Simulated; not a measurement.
# Ga_i (8-fold void) (0) in a 56-atom cell of ZnGa2S4 (P-42m), part 2 of 2

Wanted: the geometry of Ga_i (8-fold void) at charge 0 in ZnGa2S4 (P-42m), and the states that it brings. We take a cell of 56 host atoms with 1 Ga put in.

Plane-wave PAW DFT, PBEsol; relaxation and single points of a defect supercell.

So far: The structure; Relaxation, PBEsol.

## 2. Relaxation, PBEsol (continued)

Level of this step: plane-wave PAW DFT, PBEsol; relaxation of all atoms of a defect supercell.

The steps of the relaxation:

```tsv
step	energy less that of the first step (eV)	largest force component (eV/Å)
1	0.0000	3.5029
2	-2.0731	1.4067
3	-2.7505	0.5977
4	-3.1267	1.0416
5	-3.5177	0.7934
6	-3.7636	1.3030
7	-3.9484	0.5761
8	-4.0868	0.4978
9	-4.1001	0.4283
10	-4.1629	0.0650
11	-4.1697	0.0767
12	-4.1727	0.0338
13	-4.1736	0.0227
14	-4.1738	0.0077
```

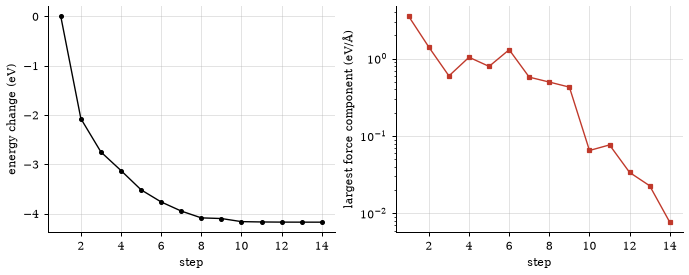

Energy and largest force along the relaxation.

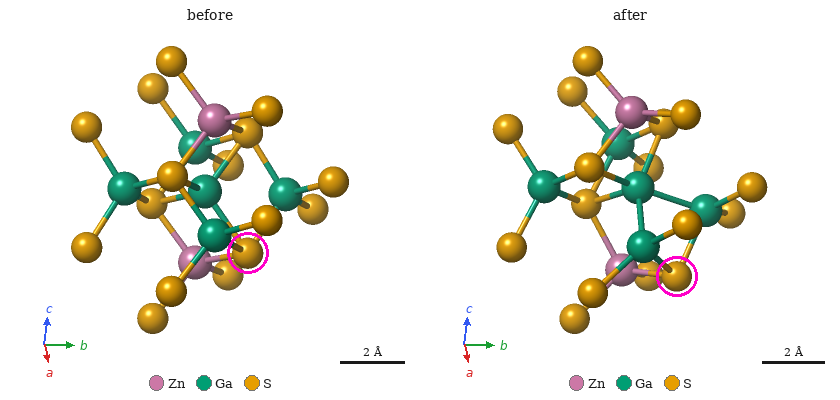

Before and after: the atoms that start within 5 Å of the centre. S5, which moves most, is ringed if it is among them.

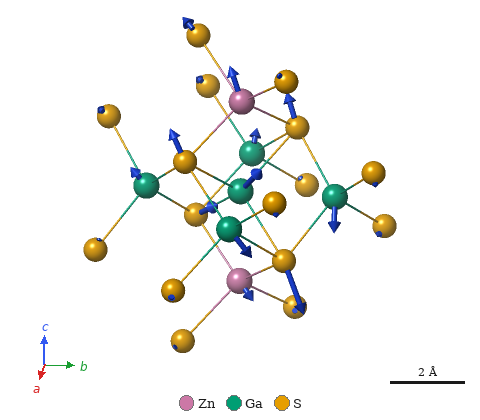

Displacements in the relaxation from the typed sites near the centre, exaggerated, the mean shift taken out; the longest in the cell stands for 0.77 Å.

The atoms that moved most (Å, from the sites as typed, ahead of the random displacement, the mean shift of all atoms taken out):

```tsv
atom	dx	dy	dz	length
S5	0.319	0.315	-0.627	0.771
Ga57	0.279	0.292	0.445	0.601
S46	0.304	0.307	0.291	0.521
S35	-0.212	-0.158	0.365	0.451
Ga2	0.280	0.029	-0.340	0.442
Zn8	-0.163	-0.165	0.375	0.441
S20	-0.153	-0.203	0.355	0.437
Ga3	0.026	0.274	-0.336	0.435
```

The largest force component ends at 0.0077 eV/Å, within the tolerance of 0.02 eV/Å. The energy fell by 4.17 eV, counted from the randomly displaced start.

Neighbours of Ga57 at the end:

```tsv
atom	distance (Å)
Ga2	2.446
S46	2.450
S35	2.450
Ga3	2.454
S20	2.455
Zn8	2.669
Ga31	3.037
Ga16	3.045
```

## 3. Levels and charges at this geometry

This run also reports how far each state near the gap is spread, and the spin density at the nuclei.

q0_M1.point/input.yaml

```yaml
crystal:
  checkpoint: "../q0_M1.relax.run"
  host: checkpoint
basis:
  ecutwfc: 420
  xc_grid: 2
hamiltonian:
  xc: pbesol
kpoints:
  mp_grid: { grid: [1, 1, 1], shift: [0.25, 0.25, 0.25] }
magnetization:
  spin_polarized: true
  initial_magnetization: 1
  spin_locking: { lock_magnetization: hard }
scf:
  occupations: { method: fixed }
  max_iter: 60
output:
  forces: true
  eigenvalues: true
  charged_corrections:
    epsilon: [6.37, 6.37, 6.3]
    static_epsilon: [9.81, 9.81, 9.2]
    defect_position: [0.0, 1.0, 0.25]
  eigenstates: { localisation: true }
  populations: true
  efg: {}
checkpoint:
  read: "../q0_M1.relax.run"
  write: "../q0_M1.point.run"
  compress: false
  write_wavefunctions: false
  write_every: 100000
```

The run is started by

```console
$ dft run input.yaml --threads 4 --pin off --max-ram 6594MiB --backend cpu --events-out ev --progress --plain --runs-dir out
```

Numbers of over 12 decimals in the logs are rounded to 6 here.

Output:

```text
[...]
crystal.checkpoint: the structure is that of <dir>, a `relax` run, at its step 14: its result, under pbesol at a charge of 0 e; 57 atoms read, 0 with a starting moment; crystal.structure_sha256 for this input is
[...]
Crystal: 57 atoms, lattice volume = 1133.260 Å³
Basis set: ecut = 420 eV, 22207 PW (Γ), exchange–correlation on 144×144×144 points (8 copies of the dense FFT grid, shifted against one another)
Bands: 312, of which v1, the nominal top of the filled ones, is band 255 counted from 1 (254 counted from 0)
Symmetry: 1 space group operations
[...]
k-points: 1
[...]
Stability of the state it starts from, as read at its close in the collinear treatment: not read negative (Ritz values of 1 − χ₀K, real part plus size of imaginary part, from 1.1 to 1.7, by its mixing steps under no symmetry); [...]
Starting moments: Σ|m| = 1 μB on 57 of 57 sites; this step starts from the density that it was given
[...]
SCF iter   1: F=—  HF=-118236.396167 eV  |F-HF|=—  |Δ(HF+E_count)|=         —  Δρ=9.71e-7 (↑9.71e-7 ↓9.49e-7)  dr2=3.89e-8  dr2_m=2.31e-10  M=1.000 μB ∫|m|=1.130 μB  β_m=0.30  ethr=2.42e-11  ⟨swp⟩=3.5  Hψ=1533  notcnv=0
[...]
SCF iter   2: F=-118236.396167 eV  HF=-118236.396167 eV  |F-HF|=4.31e-9  |Δ(HF+E_count)|=   3.73e-9  Δρ=5.77e-7 (↑5.77e-7 ↓5.56e-7)  dr2=1.83e-8  dr2_m=1.27e-10  M=1.000 μB ∫|m|=1.130 μB  ethr=7.64e-12  ⟨swp⟩=3.0  Hψ=1349  notcnv=0
SCF 1 converged in 2 iterations: F = -118236.396167 eV  dr2 = 1.83e-8
[...]
SCF converged after 2 iterations
[...]
Magnetization: 1.0000 μB (255.0000 up, 254.0000 down)
Absolute magnetization: 1.1049 μB (∫|ρ↑−ρ↓|, with the PAW one-centre terms)
[...]
Per-site moments (μB) at R_I (Å): [(0.000415332, 0.946553), (0.078039, 0.952373), (0.080755, 0.952593), [... 54 left out ...]
Free energy (F): -118236.396167 eV
[...]
Internal energy: -118236.396167 eV  (E = F + TS)
E sigma→0 (E₀):  -118236.396167 eV
Fermi energy:    7.540605 (↑ 7.540605, ↓ 6.771719) eV
[...]
--- Forces (eV/Å), atoms counted from 1 ---
  atom   1  Zn     0.00020689    -0.00027233     0.00770555
  atom   2  Ga    -0.00121372     0.00443361    -0.00104963
  atom   3  Ga     0.00307465     0.00057007    -0.00157806
  [... 4 atoms left out ...]
  atom   8  Zn     0.00286552     0.00229328    -0.00009030
  [... 7 atoms left out ...]
  atom  16  Ga     0.00067060    -0.00471750     0.00230870
  [... 3 atoms left out ...]
  atom  20  S     -0.00269391    -0.00122434     0.00271962
  [... 10 atoms left out ...]
  atom  31  Ga    -0.00567101     0.00139766    -0.00229541
  [... 3 atoms left out ...]
  atom  35  S      0.00239112    -0.00209141    -0.00053109
  [... 10 atoms left out ...]
  atom  46  S      0.00210539     0.00196694    -0.00409738
  [... 10 atoms left out ...]
  atom  57  Ga     0.00023088    -0.00150396     0.00334766
  max |Σ_I F_I| component: 1.40e-5 eV/Å
--- PAW observables at the nuclei: V_zz in 10²¹ V/m², potentials from the cell's mean, atoms counted from 1 ---
  atom   1  Zn V_zz =    +4.436514   η = 0.0400   by run symmetry: allowed
            electrostatic potential = -3941.477459 V   contact ρ = 166270.243118 e/Å³   contact ρ_s (e/Å³): all electrons -0.064960, valence -0.062754
  atom   2  Ga V_zz =    +4.843571   η = 0.8471   by run symmetry: allowed
[...]
atom   3  Ga V_zz =    +4.912728   η = 0.8056   by run symmetry: allowed
[...]
atom   8  Zn V_zz =    -4.389903   η = 0.0227   by run symmetry: allowed
[...]
atom  16  Ga V_zz =    +6.061740   η = 0.2391   by run symmetry: allowed
[...]
atom  20  S  V_zz =    -8.962650   η = 0.5739   by run symmetry: allowed
[...]
atom  31  Ga V_zz =    +6.154288   η = 0.2353   by run symmetry: allowed
[...]
atom  35  S  V_zz =    -9.245241   η = 0.5528   by run symmetry: allowed
[...]
atom  46  S  V_zz =    -2.957457   η = 0.8554   by run symmetry: allowed
[...]
atom  57  Ga V_zz =    +9.459889   η = 0.0259   by run symmetry: allowed
[...]
--- Band table (eV) ---
[...]
--- Löwdin populations: 57 sites ---
  site symbol       q [e]    m [muB]
     0     Zn     10.7061    -0.0002
     1     Ga     12.8582     0.1850
     2     Ga     12.8573     0.1913
  [... 4 atoms left out ...]
     7     Zn     10.6700     0.0001
  [... 7 atoms left out ...]
    15     Ga     12.7340     0.0062
  [... 3 atoms left out ...]
    19      S      6.3342     0.1111
  [... 10 atoms left out ...]
    30     Ga     12.7337     0.0058
  [... 3 atoms left out ...]
    34      S      6.3361     0.1030
  [... 10 atoms left out ...]
    45      S      6.2682    -0.0046
  [... 10 atoms left out ...]
    56     Ga     13.0386     0.0575
  spilling = 0.006612 (of n_electrons = 509.000000)
```

The job ended after 26 s (4 threads of Intel Xeon Platinum 8488C (Sapphire Rapids), shared host; peak memory 3.5 GiB).

States next to the filling edge at the first k-point, on the run's own zero (eigenstates.tsv). The participation number counts the atoms that a state is spread over, of 57; bands count from 0.

```tsv
spin	band	energy (eV)	occupation	participation	largest share on	share
down	248	5.600	1.00	24.7	S26	0.08
down	249	5.681	1.00	19.5	S7	0.12
down	250	5.749	1.00	18.2	S28	0.11
down	251	5.855	1.00	23.8	S13	0.10
down	252	5.869	1.00	27.5	S35	0.07
down	253	6.772	1.00	8.8	S5	0.22
down	254	7.812	0.00	12.7	Ga3	0.15
down	255	8.459	0.00	36.2	Ga31	0.06
down	256	8.690	0.00	34.9	Ga45	0.06
down	257	9.034	0.00	39.9	Ga31	0.04
down	258	9.043	0.00	41.5	Ga57	0.05
up	249	5.665	1.00	18.9	S7	0.12
up	250	5.742	1.00	16.8	S28	0.11
up	251	5.842	1.00	24.3	S13	0.11
up	252	5.845	1.00	28.4	S14	0.08
up	253	6.656	1.00	8.7	S5	0.23
up	254	7.541	1.00	12.3	Ga3	0.15
up	255	8.435	0.00	37.7	Ga16	0.06
up	256	8.669	0.00	37.3	Ga45	0.06
up	257	9.008	0.00	42.0	Ga57	0.06
up	258	9.021	0.00	40.2	Ga16	0.04
up	259	9.209	0.00	40.9	Ga38	0.05
```

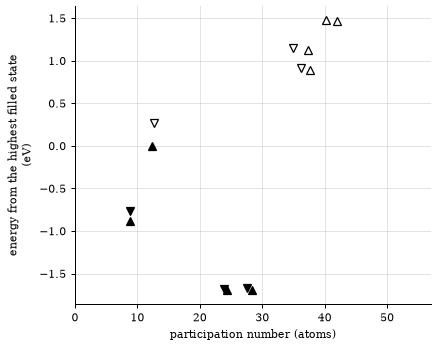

States next to the filling edge at the first k-point: energy against spread. Filled marks are occupied, open marks empty; triangles up and down are the spins.

Under PBEsol at one point at (¼, ¼, ¼), the highest filled state is spin up, spread over 12 of 57 atoms, and the lowest empty one, 0.27 eV above it, is spin down, spread over 13 of 57 atoms.

Löwdin populations of the atoms near the centre, and their excess over far atoms of the same element, which can also hold differences between inequivalent host sites (the log counts sites from 0):

```tsv
atom	distance from the centre (Å)	electrons	excess
Ga57	0.60	13.039	0.267
S46	1.86	6.268	-0.071
S20	2.64	6.334	-0.005
Ga3	2.64	12.857	0.086
Ga2	2.65	12.858	0.087
S35	2.65	6.336	-0.003
Ga16	2.74	12.734	-0.037
Ga31	2.74	12.734	-0.038
```

The largest moments in the atoms' spheres: Ga3 0.08, Ga2 0.08, S20 0.07, S35 0.06, S5 0.06, Ga57 0.03 μB.

Isotropic hyperfine couplings from the contact spin densities (Fermi contact term with core polarisation, no dipolar part), the largest:

```tsv
atom	isotope	distance from the centre (Å)	contact spin density (e/Å³)	A (MHz)
Ga3	69Ga	2.64	9.84	1569.5
Ga2	69Ga	2.65	9.50	1514.8
Ga57	69Ga	0.60	-1.21	-192.8
Ga24	69Ga	7.79	0.767	122.2
Ga37	69Ga	7.79	0.711	113.4
Ga16	69Ga	2.74	0.249	39.7
Ga31	69Ga	2.74	0.231	36.8
Ga38	69Ga	5.93	0.188	30.0
Ga23	69Ga	5.93	0.180	28.8
S20	33S	2.64	0.423	21.5
```

From the caveats of place-levels on the PBEsol run of this state at one point at (¼, ¼, ¼), each cut to its opening words:

- charge 0 (1 μB): its displacements don't fall off away from the defect: farther atoms stand 0.052 Å off the host's places

## 4. Outcome

```json
{
  "charge": "0",
  "total moment": "1.00 μB, locked in the input",
  "energy gained in the first finished relaxation of this state as set up": "4.17 eV, from the start as set up",
  "largest displacement from the places given at the start": "0.77 Å",
  "neighbours of Ga57": "Ga 2.45, S 2.45, S 2.45, Ga 2.45, S 2.46, Zn 2.67 Å",
  "highest filled state at the first k-point": "spin up, spread over 12 of 57 atoms",
  "lowest empty state at the first k-point": "0.27 eV above it, spin down, spread over 13 of 57 atoms",
  "largest contact hyperfine coupling": "1569 MHz (69Ga, Ga3)"
}
```

**Reading.** At charge 0 the cell relaxes by 4.17 eV from its start (a figure that depends in part on that start) in its first finished relaxation; after the last one (PBEsol) atoms stand up to 0.77 Å from the places given at the start; at the first k-point the highest filled state is spread over 12 of 57 atoms and the lowest empty one lies 0.27 eV above it. place-levels (PBEsol) holds charge 0 at 1 μB, and puts (+1/0) at 2.14 eV above the valence top, with a gap of 2.02 eV. The energy fell by 4.174 eV from the randomly displaced start; against the sites as typed, S5 ends farthest off, by 0.77 Å, once the mean shift is taken out. Ga57 ends 0.60 Å from where it was put, so the defect's name tells the start alone. What this leaves open: one k-point off the zone centre stands for the whole zone; PBEsol makes the gap too small and tends to spread out bound carriers.

[Logs are printed without paths, hosts, clocks, repeated set-up lines and the standing remarks that a program may print on its own settings, such as how far it seeks lower states.]

[Hosts, paths, dates, database ids (printed as entryN), source tags and the programs' standing remarks are cut or masked in the printed files.]

[A defect's name tells the site on which it was built; relaxed atoms can leave that site.]

[For some hosts the program warned that the k-mesh of the response run may be too coarse for force constants and the static dielectric constant; such warnings are not shown here.]
